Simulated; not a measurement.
# Charge state −1 of N_i (void) in SrO (Fm-3m), part 2 of 2

Aim: the structure, spin and electronic states of N_i (void) in SrO (Fm-3m) with charge −1. The model is a cell of 54 host atoms with 1 N put in.

Plane-wave PAW DFT, r2SCAN; relaxation and single points of a defect supercell at fixed charge in a uniform background.

So far: Set-up; Relaxing the atoms, r2SCAN.

**2. Relaxing the atoms, r2SCAN (continued)**

Level of this step: plane-wave PAW DFT, r2SCAN; relaxation of all atoms of a defect supercell at fixed charge in a uniform background; PAW set soft_1.

The steps of the relaxation:

```csv
step,energy less that of the first step (eV),largest force component (eV/Å)
1,0.0000,2.0499
2,-1.7833,1.4703
3,-2.6617,2.3040
4,-3.1855,1.4281
5,-3.6040,0.8691
6,-3.9579,0.4681
7,-4.2062,0.6147
8,-4.4947,1.0533
9,-4.7949,1.0016
10,-5.0137,0.7097
11,-5.1901,0.5785
12,-5.3831,0.3869
13,-5.5918,0.5642
14,-5.7899,0.9023
15,-6.0538,0.8051
16,-6.2243,0.8261
17,-6.3676,0.1484
18,-6.3721,0.0168
19,-6.3721,0.0169
```

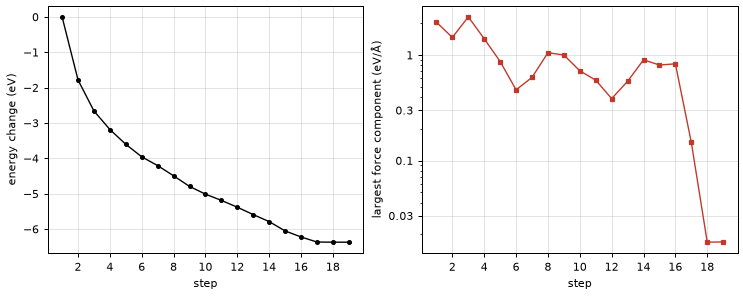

Energy and largest force along the relaxation.

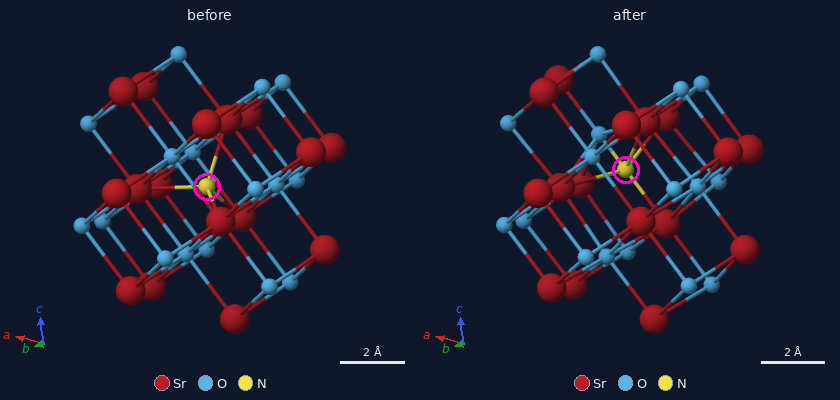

Before and after: the atoms that start within 5 Å of the centre. N55, which moves most, is ringed if it is among them.

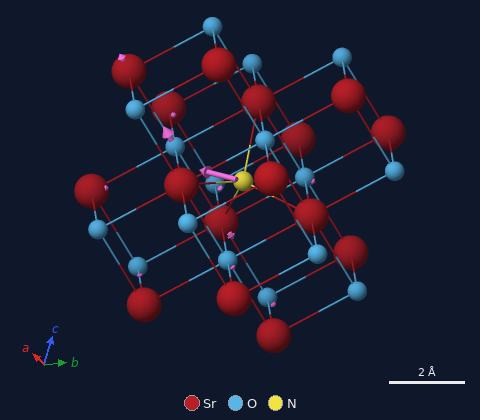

Displacements in the relaxation from the typed sites near the centre, scaled, the mean shift taken out; the longest in the cell stands for 1.88 Å.

The atoms that moved most (Å, from the sites as typed, ahead of the random displacement, the mean shift of all atoms taken out):

```csv
atom,dx,dy,dz,length
N55,-1.266,0.581,-1.266,1.882
O20,0.021,0.703,0.021,0.703
Sr5,0.026,-0.308,0.023,0.310
Sr31,0.021,0.307,0.024,0.309
O12,0.025,-0.169,0.024,0.172
O30,0.024,-0.124,0.085,0.152
O8,0.086,-0.123,0.023,0.152
O24,-0.038,-0.124,0.023,0.131
```

The largest force component ends at 0.0169 eV/Å, within the tolerance of 0.02 eV/Å. The energy fell by 6.37 eV, counted from the randomly displaced start.

Neighbours of N55 at the end:

```csv
atom,distance (Å)
O20,1.412
Sr5,2.178
Sr23,2.571
Sr1,2.572
Sr13,2.572
Sr35,2.573
O30,3.309
O8,3.310
O24,3.310
O2,3.311
```

Among the atoms that came to bonding distance: O20–N55 1.41 Å (from 2.23).

**3. Levels and charges at this geometry**

The relaxed structure is kept and the sampling changed to a 2×2×2 shifted mesh. This run also reports how far each state near the gap is spread.

The sampling is now a 2×2×2 shifted mesh.

Input file qm1.point/input.yaml:

```yaml
crystal:
  checkpoint: "../qm1.relax_smeared.run"
  host: checkpoint
total_charge: -1
basis:
  ecutwfc: 500
  xc_grid: 2
hamiltonian:
  xc: r2scan
  pseudopotentials: { kind: paw, paw: { folder: soft_1 } }
kpoints:
  mp_grid: { grid: [2, 2, 2], shift: [0.5, 0.5, 0.5] }
scf:
  occupations: { method: fermi_dirac, width: 0.01 }
  max_iter: 80
output:
  forces: true
  eigenvalues: true
  charged_corrections:
    epsilon: 3.86
    static_epsilon: 21.43
    defect_position: [0.25, 0.25, 0.916667]
  eigenstates: { localisation: true }
  populations: true
  band_densities: [{ bands: [v1, v1] }, { bands: [c1, c1] }]
  write_density: true
  write_potential: true
  volumetric_format: npy
  elf: true
checkpoint:
  read: "../qm1.relax_smeared.run"
  write: "../qm1.point.run"
  compress: false
  write_wavefunctions: false
  write_every: 100000
```

Run with:

```bash
> dft run input.yaml --threads 4 --pin off --max-ram 15073MiB --backend cpu --events-out ev --progress --plain --runs-dir out
```

Numbers of over 12 decimals in the logs are rounded to 6 here.

The log of the run:

```text
[...]
crystal.checkpoint: the structure is that of <dir>, a `relax` run, at its step 19: its result, under r2scan at a charge of -1 e; 55 atoms read, 0 with a starting moment; crystal.structure_sha256 for this input is
[...]
Crystal: 55 atoms, lattice volume = 927.516 Å³
Basis set: ecut = 500 eV, 23505 PW (Γ), exchange–correlation on 160×160×160 points (8 copies of the dense FFT grid, shifted against one another)
Bands: 274, of which v1, the nominal top of the filled ones, is band 219 counted from 1 (218 counted from 0)
Symmetry: 1 space group operations
[...]
k-points: 4 of 8 (time reversal used)
[...]
SCF iter   6: F=-111802.675523 eV  HF=-111802.675523 eV  |F-HF|=2.59e-9  |Δ(HF+E_count)|=   1.69e-7  Δρ=2.33e-6  dr2=4.40e-8  dr2_τ=7.26e-9  ethr=2.28e-11  ⟨swp⟩=18.2  Hψ=10855  notcnv=0
SCF 1 converged in 6 iterations: F = -111802.675523 eV  dr2 = 4.40e-8
[...]
SCF converged after 6 iterations
Free energy (F): -111802.675523 eV
[...]
Internal energy: -111802.675523 eV  (E = F + TS)
E sigma→0 (E₀):  -111802.675523 eV
Fermi energy:    10.363647 eV
[...]
--- Forces (eV/Å), atoms counted from 1 ---
  atom   1  Sr    -0.01773901    -0.01330429    -0.00313775
  atom   2  O     -0.00787816    -0.00606830    -0.00348525
  [... 2 atoms left out ...]
  atom   5  Sr    -0.00080317     0.04169251     0.00404992
  [... 2 atoms left out ...]
  atom   8  O     -0.00172050    -0.01126574     0.00165263
  [... 2 atoms left out ...]
  atom  11  Sr     0.00537408     0.00158686    -0.00044789
  [... 1 atom left out ...]
  atom  13  Sr     0.00376751    -0.01350473     0.01814834
  [... 6 atoms left out ...]
  atom  20  O      0.00201141     0.08884416     0.01129594
  [... 2 atoms left out ...]
  atom  23  Sr    -0.00123177    -0.00437333    -0.02286501
  [... 2 atoms left out ...]
  atom  26  O     -0.00835546     0.00219964     0.00411562
  [... 3 atoms left out ...]
  atom  30  O     -0.00600295    -0.00125158     0.00848683
  [... 24 atoms left out ...]
  atom  55  N     -0.00729427    -0.07375059    -0.00775810
  max |Σ_I F_I| component: 1.19e-2 eV/Å
--- Charged-cell corrections in eV (Makov–Payne, q = -1.000 e, ε = 3.860 of the electrons, 21.430 with the ions) ---
[...]
E_corr1          = +0.552417  (monopole, q²α_M/2εL)
  F Makov-Payne    = n/a  (the rows are of the electrons' constant alone; dft place-levels tells what screens the charge)
[...]
--- Band table (eV) ---
[...]
[... further k-points left out ...]
--- Löwdin populations: 55 sites ---
  site symbol       q [e]
     0     Sr      8.3206
     1      O      7.3756
  [... 2 atoms left out ...]
     4     Sr      8.3059
  [... 2 atoms left out ...]
     7      O      7.3756
  [... 2 atoms left out ...]
    10     Sr      8.3331
  [... 1 atom left out ...]
    12     Sr      8.3207
  [... 6 atoms left out ...]
    19      O      6.8545
  [... 2 atoms left out ...]
    22     Sr      8.3207
  [... 2 atoms left out ...]
    25      O      7.3790
  [... 3 atoms left out ...]
    29      O      7.3756
  [... 24 atoms left out ...]
    54      N      6.1663
  spilling = 0.018804 (of n_electrons = 438.000000)
--- Band densities, each state counted as filled ---
  window                                       electrons  max residual (eV)  cut levels
  bands: [v1, v1]                               2.000000             1.8e-9           0
  bands: [c1, c1]                               2.000000             2.4e-4           0
```

Run time: 1.8 min. Hardware: 4 threads of Arm Neoverse V2, shared host; peak memory 5.8 GiB.

Under r2SCAN at a 2×2×2 shifted mesh the largest force component on this structure is 0.09 eV/Å.

From eigenstates.tsv, first k-point; energies on the run's zero. The participation number counts the atoms that a state is spread over, of 55; bands count from 0.

```csv
spin,band,energy (eV),occupation,participation,largest share on,share
both,213,7.403,2.00,24.0,O34,0.07
both,214,7.449,2.00,15.4,O8,0.09
both,215,7.481,2.00,22.9,O40,0.06
both,216,7.488,2.00,28.0,O30,0.05
both,217,9.080,2.00,2.9,N55,0.55
both,218,9.083,2.00,2.9,N55,0.55
both,219,11.827,0.00,49.8,Sr31,0.03
both,220,12.004,0.00,44.4,Sr51,0.04
both,221,12.011,0.00,45.1,Sr39,0.04
both,222,12.338,0.00,49.6,Sr45,0.03
both,223,12.545,0.00,53.6,Sr33,0.02
```

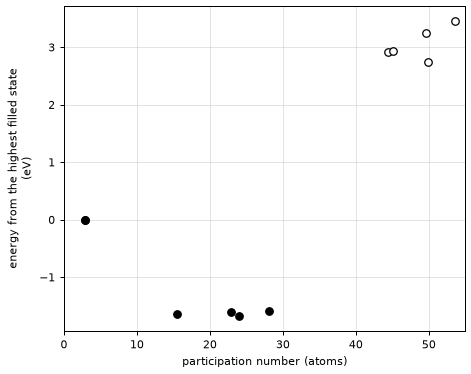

States next to the filling edge at the first k-point: energy against spread. Filled marks are occupied, open marks empty.

Under r2SCAN at the first k-point of a 2×2×2 shifted mesh, the highest filled state is spread over 3 of 55 atoms, and the lowest empty one, 2.74 eV above it, is spread over 50 of 55 atoms.

Löwdin populations of the atoms near the centre, and their excess over far atoms of the same element, which can also hold differences between inequivalent host sites (the log counts sites from 0):

```csv
atom,distance from the centre (Å),electrons,excess
N55,1.88,6.166,-
Sr1,2.16,8.321,-0.011
Sr23,2.17,8.321,-0.010
Sr11,2.25,8.333,0.002
O26,2.25,7.379,-0.001
O8,2.34,7.376,-0.005
O30,2.35,7.376,-0.005
Sr5,2.40,8.306,-0.025
```

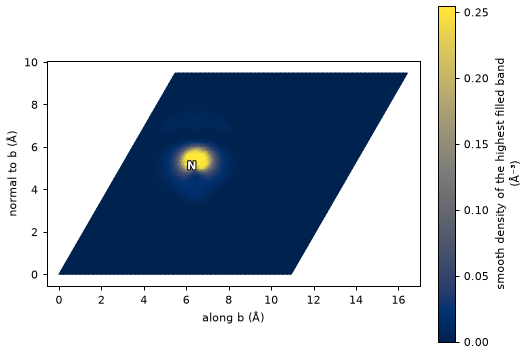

Smooth density of the highest filled band in the bc plane at fractional x = 0.250, through the centre, with atoms of N within 0.45 Å of it.

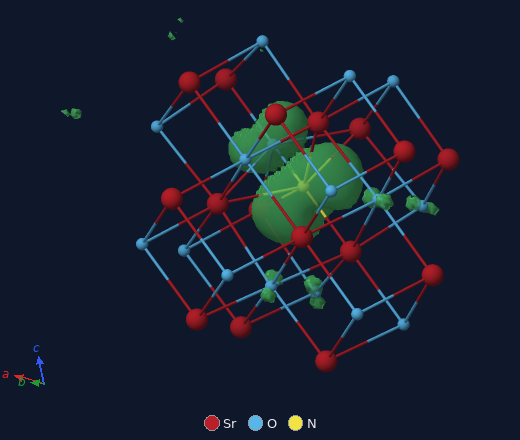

Surface of smooth density of the highest filled band = 0.025 Å⁻³, which holds about 70 % of the integral of its size. Atoms within 5.5 Å of the centre are drawn.

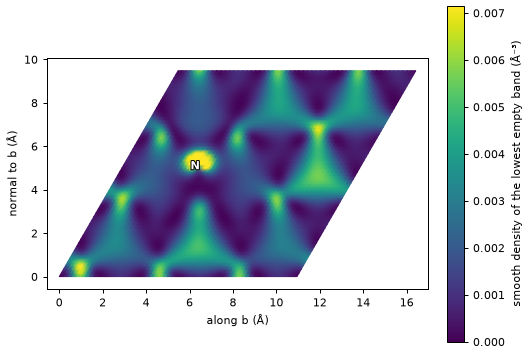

Smooth density of the lowest empty band in the bc plane at fractional x = 0.250, through the centre, with atoms of N within 0.45 Å of it.

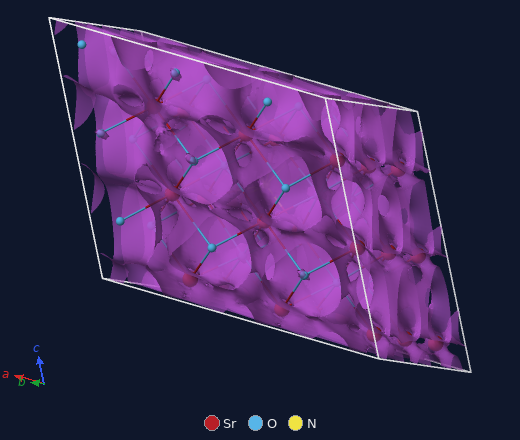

Surface of smooth density of the lowest empty band = 0.0023 Å⁻³, which holds about 70 % of the integral of its size. Bonds to atoms that aren't drawn are left out.

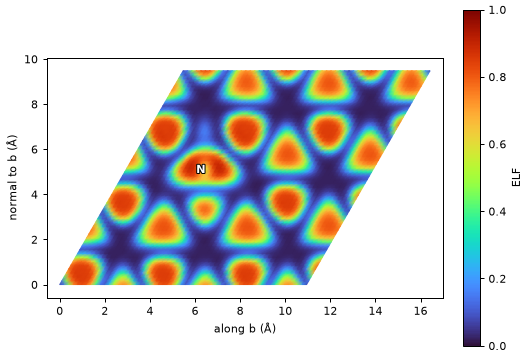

ELF in the bc plane at fractional x = 0.250, through the centre, with atoms of N within 0.45 Å of it. It is the smooth field of the valence electrons, not physical close to the nuclei.

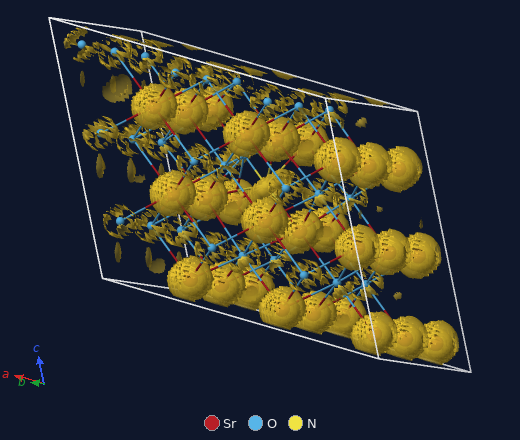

Surface of ELF = 0.82. Bonds to atoms that aren't drawn are left out.

From the caveats of place-levels on the r2SCAN run of this state at a 2×2×2 shifted mesh, each cut to its opening words:

- charge −1: its displacements don't fall off away from the defect: farther atoms stand 0.051 Å off the host's places

**4. Outcome**

```
charge                                                                 : −1
total moment                                                           : none, the run has no spin polarisation
energy gained in the first finished relaxation of this state as set up : 6.37 eV, from the start as set up
largest displacement from the places given at the start                : 1.88 Å
neighbours of N55                                                      : O 1.41, Sr 2.18, Sr 2.57, Sr 2.57, Sr 2.57, Sr 2.57 Å
correction by place-levels, image charge and alignment (r2SCAN)        : 0.00 eV
highest filled state at the first k-point                              : spread over 3 of 55 atoms
lowest empty state at the first k-point                                : 2.74 eV above it, spread over 50 of 55 atoms
```

**Reading.** At charge −1 the cell relaxes by 6.37 eV from its start (a figure that depends in part on that start) in its first finished relaxation; after the last one (r2SCAN) atoms stand up to 1.88 Å from the places given at the start; at the first k-point the highest filled state is spread over 3 of 55 atoms and the lowest empty one lies 2.74 eV above it. place-levels (r2SCAN) holds charge −1 at 0 μB (lowest) and 2 μB (2.61 eV over the lowest), and puts (0/−1) at 1.82 eV above the valence top, with a gap of 3.80 eV. The energy fell by 6.372 eV from the randomly displaced start; against the sites as typed, N55 ends farthest off, by 1.88 Å, once the mean shift is taken out. N55 ends 1.88 Å from where it was put, so the defect's name tells the start alone. Against a neutral run at the same places, place-levels reads the difference in charge as narrow (1.08 Å where it is widest against the cell, wide from 1.55 Å); the carrier so read can be that of either run. Fixed occupations did not converge here, and a width of 0.01 eV did. Keep in mind: r2SCAN makes the gap too small and tends to spread out bound carriers.

[Logs are printed without paths, hosts, clocks, repeated set-up lines and the standing remarks that a program may print on its own settings, such as how far it seeks lower states.]

[Hosts, paths, dates, database ids (printed as entryN), source tags and the programs' standing remarks are cut or masked in the printed files.]

[A defect's name tells the site on which it was built; relaxed atoms can leave that site.]

[For some hosts the program warned that the k-mesh of the response run may be too coarse for force constants and the static dielectric constant; such warnings are not shown here.]
